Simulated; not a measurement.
# Angle-resolved view of the (100) face of hcp Mg (8-atom slab), part 2 of 3

How far below the vacuum do the levels of the (100) face of hcp Mg (8-atom slab) lie, and where along the normal do they sit?

DFT, PBE, plane-wave PAW, default files, scalar-relativistic.

So far, work function, upper face (eV): step 3 (relaxing the atoms) 3.56.

## (4) Bands by layer

This is the main run. States are solved along the surface zone's path and weighed by where they lie along the normal, since photoemission sees the top layers.

input.yaml reads:

```yaml
crystal:
  lattice:
    - [3.2093, 0.0, 0.0]
    - [0.0, 5.2103, 0.0]
    - [0.0, 0.0, 23.2644510946]
  atoms:
    - { symbol: Mg, position: [1.0, 0.25, 0.6948361385] }
    - { symbol: Mg, position: [0.5, 0.75, 0.6613315637] }
    - { symbol: Mg, position: [0.5, 0.25, 0.5777217213] }
    - { symbol: Mg, position: [0.0, 0.75, 0.53982235] }
    - { symbol: Mg, position: [0.0, 0.25, 0.46017765] }
    - { symbol: Mg, position: [0.5, 0.75, 0.4222782787] }
    - { symbol: Mg, position: [0.5, 0.25, 0.3386684363] }
    - { symbol: Mg, position: [1.0, 0.75, 0.3051638615] }
kpoints:
  mp_grid: { grid: [12, 8, 1] }
scf:
  occupations: { method: fermi_dirac, width: 0.05 }
  n_extra_bands: 12
hamiltonian:
  xc: pbe
  pseudopotentials: { kind: paw }
output:
  forces: true
  write_potential: true
  volumetric_format: []
  efg: { contact_densities: true }
  dos:
    projected: true
    de: 0.05
    e_range: [-30, 12]
    method: { smearing: { sigma: 0.15, scheme: gaussian } }
  eigenstates:
    kpoints:
      - [0.5, 0.0, 0.0]
      - [0.46428571, 0.0, 0.0]
      - [0.42857143, 0.0, 0.0]
      - [0.39285714, 0.0, 0.0]
      - [0.35714286, 0.0, 0.0]
      - [0.32142857, 0.0, 0.0]
      # [... 40 more points ...]
      - [0.5, 0.1, 0.0]
      - [0.5, 0.05, 0.0]
    e_range: [-8.0, 4.0]
    unfold:
      supercell_matrix: [[1, 0, 0], [0, 1, 0], [0, 0, 1]]
      layers:
        axis: 3
        edges: [0.133228, 0.380473, 0.42469, 0.57531, 0.619526, 0.866772]
```

Command:

```
$ dft run input.yaml --threads 4 --pin off --max-ram 8192MiB --backend cpu --events-out ev --progress --plain --runs-dir out
```

Numbers of over 12 decimals in the logs are rounded to 6 here.

The program printed:

```text
[...]
Crystal: 8 atoms, lattice volume = 389.015 Å³
Basis set: ecut = 420 eV, 7639 PW (Γ), exchange–correlation on 48×72×320 points (8 copies of the dense FFT grid, shifted against one another)
Bands: 52, of which v1, the nominal top of the filled ones, is band 40 counted from 1 (39 counted from 0)
Symmetry: 8 space group operations
[...]
k-points: 35 of 96
[...]
SCF iter   1: F=—  HF=-15389.140794 eV  |F-HF|=—  |Δ(HF+E_count)|=         —  Δρ=7.18e-4  dr2=1.08e-2  ethr=1.77e-3  ⟨swp⟩=13.2  Hψ=9555  notcnv=0  defer=29
[...]
SCF iter   6: F=-15389.142733 eV  HF=-15389.142733 eV  |F-HF|=3.98e-10  |Δ(HF+E_count)|=   1.03e-8  Δρ=6.20e-7  dr2=1.33e-9  ethr=4.41e-11  ⟨swp⟩=21.3  Hψ=12252  notcnv=0
SCF 1 converged in 6 iterations: F = -15389.142733 eV  dr2 = 1.33e-9
[...]
SCF converged after 6 iterations
Free energy (F): -15389.142733 eV
[...]
Internal energy: -15389.115404 eV  (E = F + TS)
E sigma→0 (E₀):  -15389.129069 eV
Entropy (-TS):   -0.027329 eV (-3.416 meV/atom)
Fermi energy:    0.853718 eV
[...]
--- Forces (eV/Å), atoms counted from 1 ---
  atom   1  Mg     0.00000000     0.00000000    -0.02732585
  atom   2  Mg     0.00000000     0.00000000     0.00190044
  atom   3  Mg     0.00000000     0.00000000    -0.06058764
  atom   4  Mg     0.00000000     0.00000000     0.14196153
  atom   5  Mg     0.00000000     0.00000000    -0.14196153
  atom   6  Mg     0.00000000     0.00000000     0.06058764
  atom   7  Mg     0.00000000     0.00000000    -0.00190044
  atom   8  Mg     0.00000000     0.00000000     0.02732585
  max |Σ_I F_I| component: 1.04e-17 eV/Å
[...]
atom   1  Mg V_zz =    +1.784105   η = 0.3480   by run symmetry: allowed
            electrostatic potential = -1093.644976 V   contact ρ = 7801.944142 e/Å³
  atom   2  Mg V_zz =    +0.754394   η = 0.0380   by run symmetry: allowed
            electrostatic potential = -1093.855062 V   contact ρ = 7800.997221 e/Å³
  atom   3  Mg V_zz =    -0.394041   η = 0.8970   by run symmetry: allowed
            electrostatic potential = -1093.950122 V   contact ρ = 7801.040292 e/Å³
  atom   4  Mg V_zz =    -0.264520   η = 0.1991   by run symmetry: allowed
            electrostatic potential = -1093.992656 V   contact ρ = 7800.844488 e/Å³
  atom   5  Mg V_zz =    -0.264520   η = 0.1991   by run symmetry: allowed
            electrostatic potential = -1093.992656 V   contact ρ = 7800.844488 e/Å³
  atom   6  Mg V_zz =    -0.394041   η = 0.8970   by run symmetry: allowed
            electrostatic potential = -1093.950122 V   contact ρ = 7801.040292 e/Å³
  atom   7  Mg V_zz =    +0.754394   η = 0.0380   by run symmetry: allowed
            electrostatic potential = -1093.855062 V   contact ρ = 7800.997221 e/Å³
  atom   8  Mg V_zz =    +1.784105   η = 0.3480   by run symmetry: allowed
            electrostatic potential = -1093.644976 V   contact ρ = 7801.944142 e/Å³
--- Band table (eV; the first three rows and the last of 35) ---
  k-point 0: bands = [... 36 lower, -0.5997, -0.5935, -0.1464, 0.0639, 0.6349, 1.0945, 1.1934, 1.8057, ... 8 higher]
  k-point 1: bands = [... 36 lower, -1.6283, -0.9495, -0.4770, 0.1790, 1.0356, 1.2743, 1.6110, 1.8163, ... 8 higher]
  k-point 2: bands = [... 36 lower, -2.0290, -1.9941, -0.8467, -0.2567, 0.6657, 1.4003, 2.5326, 2.6808, ... 8 higher]
  k-point 34: bands = [... 36 lower, -0.3270, -0.3270, -0.1313, -0.1313, 1.0388, 1.0388, 1.0410, 1.0410, ... 8 higher]
```

Run time: 15 s. Hardware: 4 threads of Intel Xeon at 2.60GHz (Ice Lake), shared host; peak memory 1.2 GiB; 58 s of CPU time.

This step gave:

| Quantity | Value |
| --- | --- |
| free energy | -15389.1427 eV |
| energy at zero smearing | -15389.1291 eV |
| smearing term TS | 0.02733 eV |
| Fermi energy | 0.8537 eV |
| share of occupied states in no projected shell | 0.26 of the occupied states in the window |
| DOS at the Fermi level | 3.560 states/eV/cell |
| work function, upper face | 3.552 eV |
| work function, lower face | 3.552 eV |

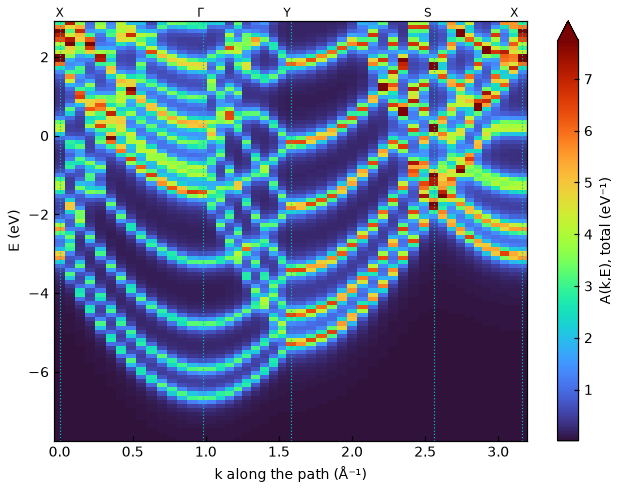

A(k,E), total over k along the path and E. Zero: Fermi level.

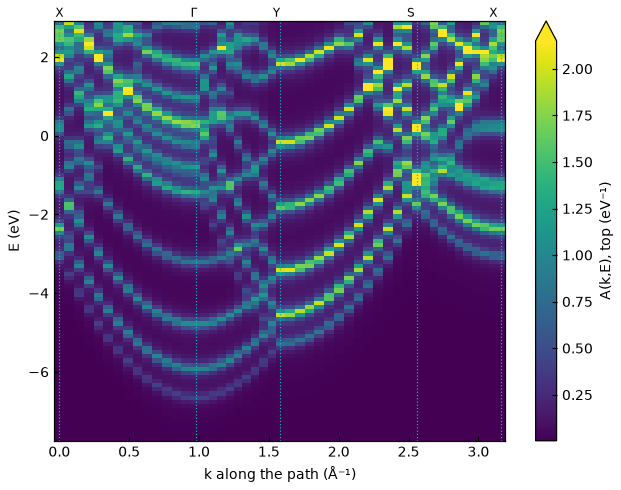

A(k,E), top over k along the path and E. Zero: Fermi level.

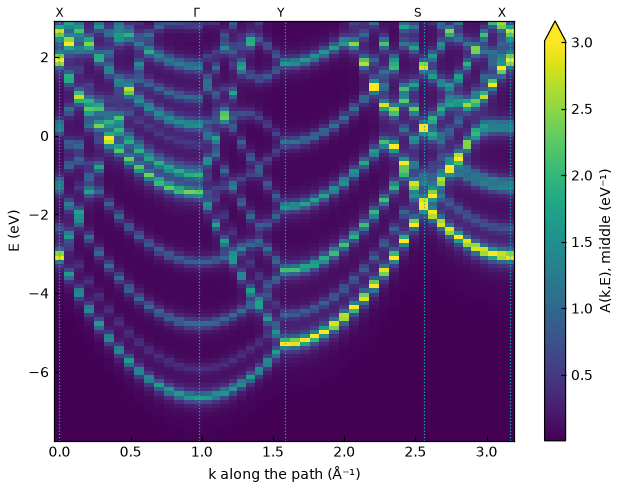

A(k,E), middle over k along the path and E. Zero: Fermi level.

Peaks of A(k,E) at the labelled points: for each region the eleven nearest the zero at most, each over 6 % of that point's highest, and the highest may be left out; weight and spread sum the levels within three half widths or 0.3 eV, so near peaks share levels. Peaks of the spectral function, the first 40 of 88 rows:

```csv
point,weight on,E (eV),A (1/eV),weight near the peak,rms spread of levels (eV)
X,total,-3.06,6.503,2,0.005
X,total,-2.36,5.578,2,0.043
X,total,-1.34,4.121,2,0.089
X,total,-1.18,4.109,2,0.089
X,total,0.16,4.199,2,0.083
X,total,0.3,4.193,2,0.083
X,total,1.92,10.76,4,0.059
X,total,2.68,7.85,4,0.116
X,top,-3.06,0.81,0.24,0.005
X,top,-2.36,1.697,0.616,0.043
X,top,-1.34,1.33,0.653,0.089
X,top,-1.18,1.338,0.653,0.089
X,top,0.16,1.053,0.508,0.083
X,top,0.3,1.08,0.508,0.083
X,top,1.94,2.131,0.836,0.062
X,top,2.46,1.667,0.975,0.126
X,top,2.7,1.799,0.975,0.126
X,middle,-3.06,3.406,1.066,0.005
X,middle,-2.34,0.751,0.245,0.043
X,middle,-1.34,1.334,0.644,0.089
X,middle,-1.18,1.303,0.644,0.089
X,middle,0.16,1.301,0.623,0.083
X,middle,0.3,1.314,0.623,0.083
X,middle,1.9,4.246,1.455,0.047
X,middle,2.66,2.838,1.192,0.089
Γ,total,-3.2,3.248,1,0
Γ,total,-1.44,6.599,2,0.003
Γ,total,-1,4.194,2,0.105
Γ,total,-0.8,4.115,2,0.105
Γ,total,-0.22,3.669,1,0
Γ,total,0.28,5.414,2,0.049
Γ,total,0.96,3.478,1,0
Γ,total,1.76,4.733,2,0.063
Γ,total,1.8,4.728,2,0.063
Γ,total,2.8,3.446,1,0
Γ,top,-5.92,1.009,0.311,0
Γ,top,-4.78,1.052,0.327,0
Γ,top,-3.2,0.858,0.265,0
Γ,top,-1.46,1.395,0.422,0.003
Γ,top,-0.8,1.153,0.426,0.092
```

The DOS has structure finer than the step of the table below, so its rows give means over 0.5 eV, whole bins alone (the curve runs from -8.47 to 2.83 eV). Peaks (eV: height): total -4.28: 2.61, -2.77: 3.46, -0.97: 4.46, -0.17: 4.22, 0.82: 5.12, 1.93: 5.88, 2.73: 5.53; Mg 3s -5.47: 1.50, -4.28: 2.52, -3.58: 2.35, -2.77: 3.08, -2.08: 2.45, -0.97: 2.29, 0.82: 1.69; Mg 3p* 0.82: 3.42, 1.93: 5.05, 2.73: 4.93.

* holds the states left over by the projection beside any projected weight of its own. DOS against E, zero at the Fermi level; means over each step; values in states/eV/cell:

```csv
E (eV),total,Mg 3s,Mg 3p*
-7.5,0,0,0
-7.0,0.0198,0.0197,5.8e-5
-6.5,0.532,0.530,0.00178
-6.0,0.949,0.942,0.00653
-5.5,1.38,1.36,0.0156
-5.0,1.61,1.58,0.0289
-4.5,2.05,1.99,0.0636
-4.0,2.03,1.94,0.0918
-3.5,2.28,2.12,0.161
-3.0,2.90,2.62,0.279
-2.5,2.70,2.30,0.408
-2.0,3.00,2.33,0.673
-1.5,3.18,2.04,1.13
-1.0,3.96,2.01,1.96
-0.5,3.44,1.24,2.21
0.0,3.87,1.24,2.63
0.5,3.87,1.12,2.75
1.0,4.53,1.30,3.23
1.5,3.86,0.723,3.14
2.0,5.33,0.740,4.59
2.5,4.78,0.560,4.22
```

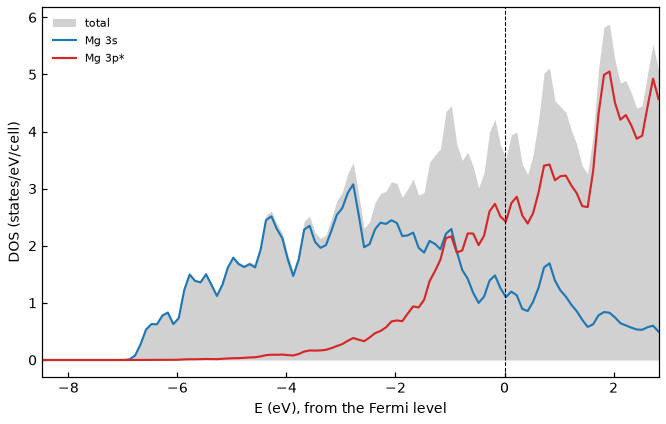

DOS, plotted against E.

This run's widths, added to any smearing of the DOS itself: Gaussian 0.2 eV, Lorentzian 0.2 eV plus 0.05 an eV of depth. Intensity against binding energy, zero at the Fermi level; values in % of the maximum within 13 eV:

```csv
binding energy (eV),21.2 eV,60 eV,1486.7 eV,5414.7 eV,8047.8 eV
-1,3.10,3.19,2.73,2.65,2.64
0,41.3,47.8,32.0,29.9,29.6
1,94.9,99.2,82.5,79.7,79.3
2,94.8,88.3,91.8,91.1,91.0
3,96.5,86.1,96.8,96.8,96.8
4,75.7,65.9,77.0,77.3,77.3
5,58.6,49.4,60.3,60.7,60.8
6,34.6,28.1,36.0,36.3,36.3
7,7.31,5.92,7.58,7.64,7.65
8,2.19,1.85,2.24,2.25,2.25
```

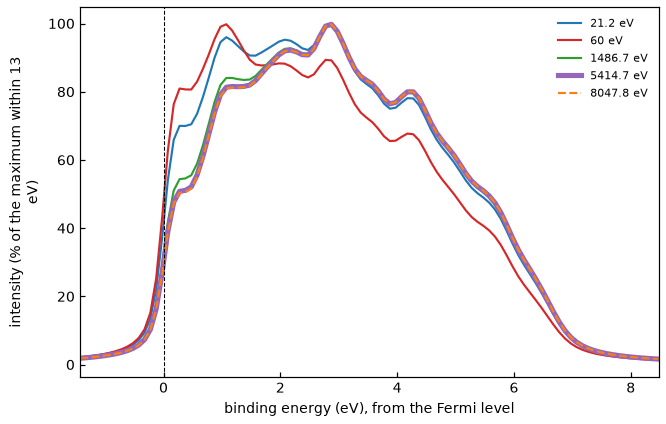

Intensity against binding energy.

Maxima picked by a test of local sharpness, so broad peaks and shoulders can be missing; peaks within 0.45 eV of a curve's cut are left out. Valence peaks, by row:

```csv
photon energy (eV),binding energy (eV),height (% of the maximum within 13 eV),main shell,its share (%)
21.2,4.2,78.31,Mg 3s,98.62
21.2,2.85,100,Mg 3s,96.38
21.2,2.1,95.29,Mg 3s,92.86
21.2,1.05,96.03,Mg 3s,80.1
21.2,0.3,70.27,Mg 3s,67.88
60,4.2,67.86,Mg 3s,97.14
60,2.8,89.61,Mg 3s,92.48
60,2,88.38,Mg 3s,85.01
60,1.05,100,Mg 3s,65.76
60,0.3,81.22,Mg 3s,50.22
1487,4.25,79.86,Mg 3s,99.68
1487,2.85,100,Mg 3s,99.12
1487,2.15,92.8,Mg 3s,98.3
1487,1.1,84.21,Mg 3s,94.65
5415,4.25,80.22,Mg 3s,99.91
5415,2.85,100,Mg 3s,99.75
5415,2.15,92.26,Mg 3s,99.5
8048,4.25,80.27,Mg 3s,99.94
8048,2.85,100,Mg 3s,99.83
8048,2.15,92.19,Mg 3s,99.66
```

The planar mean, electrostatic potential oscillates, so the rows of the table below give means over windows of 2 Å about each position, cut where the curve ends. Its maxima inside the range that stand out by 2 % of the span (Å: eV): 8.9: 0.0600, 11.6: -0.222, 14.4: 0.0600. Its minima: 7.4: -7.79, 10.6: -6.89, 12.7: -6.89, 15.8: -7.79.

From the Fermi level. Table of planar mean, electrostatic potential by z; means over each step:

```csv
z (Å),"planar mean, electrostatic potential (eV)"
0,3.55
2,3.55
4,3.51
6,0.622
8,-4.69
10,-5.10
12,-3.38
14,-3.12
16,-5.31
18,2.86
20,3.54
22,3.55
```

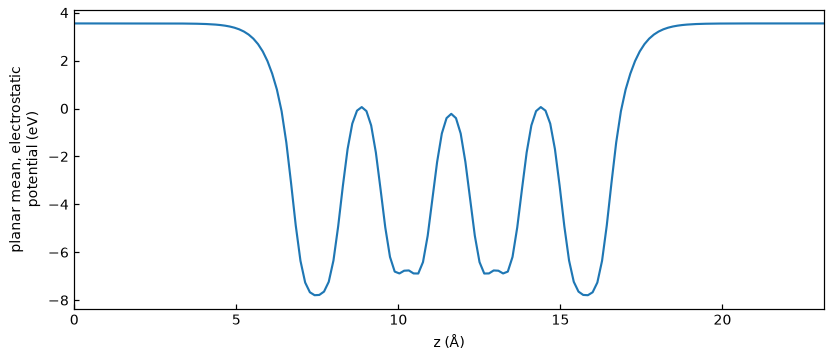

Planar mean, electrostatic potential, plotted against z.

Shapes are the site's partial DOS without matrix elements, which overweights lines from ligand s bands. The intensity, Mg L2,3 by emission energy less the core level's binding energy, zero at the Fermi level; read off at these points:

```csv
emission energy less the core level's binding energy (eV),"intensity, Mg L2,3 (% of the unpolarised maximum)"
-8.00,1.34
-7.50,2.60
-7.00,7.83
-6.50,20.9
-6.00,37.6
-5.50,51.9
-5.00,63.4
-4.50,76.1
-4.00,81.9
-3.50,87.4
-3.00,98.3
-2.78,100.0
-2.50,98.3
-2.00,93.8
-1.50,87.3
-1.00,77.9
-0.50,56.8
0.00,28.8
0.50,5.13
1.00,0.872
```

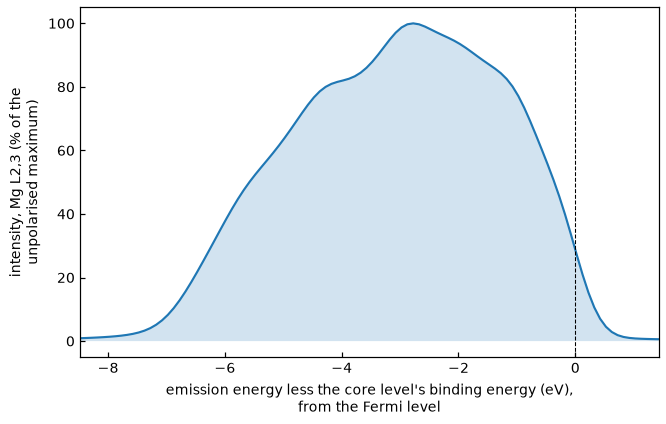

Intensity, Mg L2,3 against emission energy less the core level's binding energy.

Window up to 2.8 eV. Shell moments, by row:

```csv
element,shell,occupied states an atom,centre of occupied part (eV),rms width of occupied part (eV),centre up to the window's top (eV),rms width up to the window's top (eV)
Mg,3s,1.48,-3.071,1.663,-2.299,2.259
Mg,3p*,0.5201,-1.145,0.9784,0.8309,1.524
```

Broadened DOS, unweighted empty DOS against E, zero at the Fermi level; read off at these points:

```csv
E (eV),"broadened DOS, unweighted empty DOS (states/eV/cell)"
-0.93,2.9e-5
-0.72,0.00133
-0.53,0.0265
-0.33,0.241
-0.12,1.05
-0.03,1.70
0.17,2.95
0.38,3.61
0.57,4.07
0.78,4.47
0.88,4.52
0.97,4.46
1.18,4.14
1.38,3.92
1.48,3.98
1.68,4.55
1.88,5.11
1.98,5.18
2.08,5.11
2.27,4.85
```

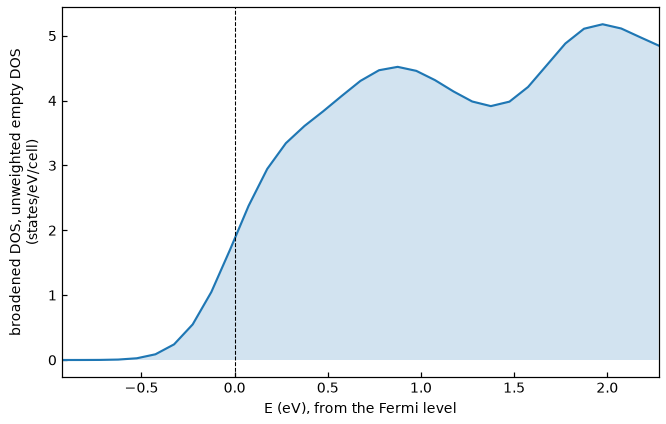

Broadened DOS, unweighted empty DOS, plotted against E.

The spectra weight each projected shell by its atomic cross section (Dirac–Hartree–Slater) and angular factor, for unpolarised light with the analyser at 60° from the beam. Broadening, on top of any smearing of the DOS itself: a Gaussian of 0.2 eV and a Lorentzian of 0.2 eV plus 0.05 times the binding energy (full widths), Fermi edge at 20 K. Each atom is damped by exp[−depth/(λ cos θ)], θ = 30° from the normal, λ from the universal curve. Curves are cut 10 eV under the photon energy, above any shell that the free atom's threshold puts out of reach, or at the lower edge of the window: 8.5 eV at 21.2 eV, 8.5 eV at 60 eV, 8.5 eV at 1486.7 eV, 8.5 eV at 5414.7 eV and 8.5 eV at 8047.8 eV. A star in tables and legends marks shells that hold the states left over by the projection (26.0 % of the filled ones), a stand-in for orbitals that the files don't project on. Dipole terms alone, which is rough above 3 keV; no background, satellites or final-state effects.

How the area divides among the shells (%):

```csv
shell,21.2 eV,60 eV,1486.7 eV,5414.7 eV,8047.8 eV
Mg 3s,91.1,82.9,97.7,99.3,99.6
Mg 3p*,8.9,17.1,2.3,0.7,0.4
```

Cross sections used, in Mb an electron:

```csv
shell,21.2 eV,60 eV,1486.7 eV,5414.7 eV,8047.8 eV
Mg 3s,0.12,0.058,1.8e-4,6.3e-6,2.0e-6
Mg 3p*,0.039,0.035,1.3e-5,1.3e-7,2.9e-8
```

Regions along c: top from 14.4 to 20.2 Å, middle from 9.9 to 13.4 Å.

States with weight above 0.08 nearest the zero at X of the zone, within the window kept, -6.6 to 2.9 eV (levels that the program groups as degenerate share a row):

```csv
E (eV),"weight, total","weight, top","weight, middle"
-2.40,1.00,0.32,0.11
-2.31,1.00,0.30,0.13
-1.35,1.00,0.32,0.33
-1.17,1.00,0.33,0.32
0.14,1.00,0.25,0.31
0.31,1.00,0.26,0.32
1.89,1.00,0.15,0.45
1.90,1.00,0.09,0.62
1.94,1.00,0.28,0.21
2.04,1.00,0.32,0.18
```

States with weight above 0.08 nearest the zero at Γ of the zone, within the window kept, -6.6 to 2.9 eV (levels that the program groups as degenerate share a row):

```csv
E (eV),"weight, total","weight, top","weight, middle"
-1.45,1.00,0.30,0.18
-1.45,1.00,0.12,0.54
-1.00,1.00,0.11,0.55
-0.79,1.00,0.32,0.12
-0.22,1.00,0.30,0.12
0.24,1.00,0.33,0.31
0.34,1.00,0.35,0.24
0.95,1.00,0.33,0.30
1.72,1.00,0.24,0.33
1.84,1.00,0.35,0.14
```

States with weight above 0.08 nearest the zero at Y of the zone, within the window kept, -6.6 to 2.9 eV (levels that the program groups as degenerate share a row):

```csv
E (eV),"weight, total","weight, top","weight, middle"
-5.27,2.00,0.25,1.04
-4.55,2.00,0.61,0.27
-3.42,2.00,0.64,0.66
-1.81,2.00,0.55,0.55
-0.18,2.00,0.62,0.36
1.84,2.00,0.66,0.53
```

States with weight above 0.08 nearest the zero at S of the zone, within the window kept, -6.6 to 2.9 eV (levels that the program groups as degenerate share a row):

```csv
E (eV),"weight, total","weight, top","weight, middle"
-1.76,2.00,0.21,1.09
-1.75,2.00,0.28,1.01
-1.18,2.00,0.64,0.30
-0.98,2.00,0.62,0.23
0.18,2.00,0.56,0.72
0.19,2.00,0.65,0.63
1.73,2.00,0.58,0.51
1.78,2.00,0.54,0.54
```

The largest force component on a free atom is 0.061 eV/Å, so the geometry isn't quite at rest for these settings. At the Fermi level the DOS is 3.56 states/eV a cell.

(Part 2 of 3 ends here.)

[Logs are printed without paths, hosts, clocks, repeated set-up lines and the standing remarks that a program may print on its own settings, such as how far it seeks lower states.]

[Hosts, paths, dates, database ids (printed as entryN), source tags and the programs' standing remarks are cut or masked in the printed files.]

[Maps of the electrostatic potential energy from the program leave out the sawtooth potential of an applied field or a dipole correction, so their vacuum need not be flat; work functions include it.]
